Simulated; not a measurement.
# Atomic motion in the optical modes of LiCNO

LiCNO in the trigonal space group R3m. Drawn are two of the zone-centre modes. The arrows give direction and relative size of each atom's displacement. Modes computed with PBEsol+D3(BJ) by linear response, at the computed lattice constants.

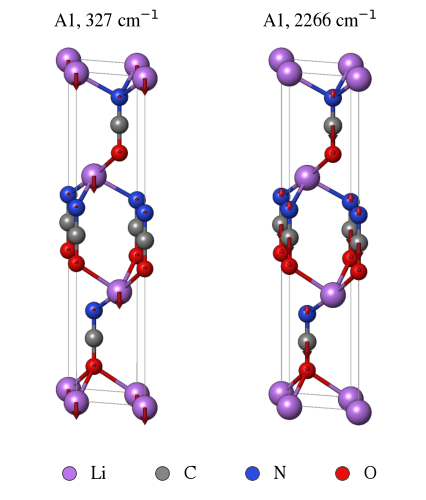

- The A1 mode at 327 cm⁻¹: Li has 85 % of the kinetic energy. It absorbs infrared light.
- The A1 mode at 2266 cm⁻¹: C has 71 % of the kinetic energy. It is active in infrared absorption and Raman scattering.
- For polar vibrations these are the transverse frequencies; the longitudinal partner, which the crystal's own electric field lifts, lies higher.

Away from the zone centre this structure has imaginary frequencies with PBEsol+D3(BJ), so it isn't stable at this level.

The run says nothing on whether this crystal structure is the stable one.

The run (DFPT phonons and Raman tensors, PBEsol+D3(BJ), LiCNO, 4 atoms, k-mesh 9×9×9, cutoff 420 eV) took 1.9 min on 4 threads of Arm Neoverse V2, shared host.
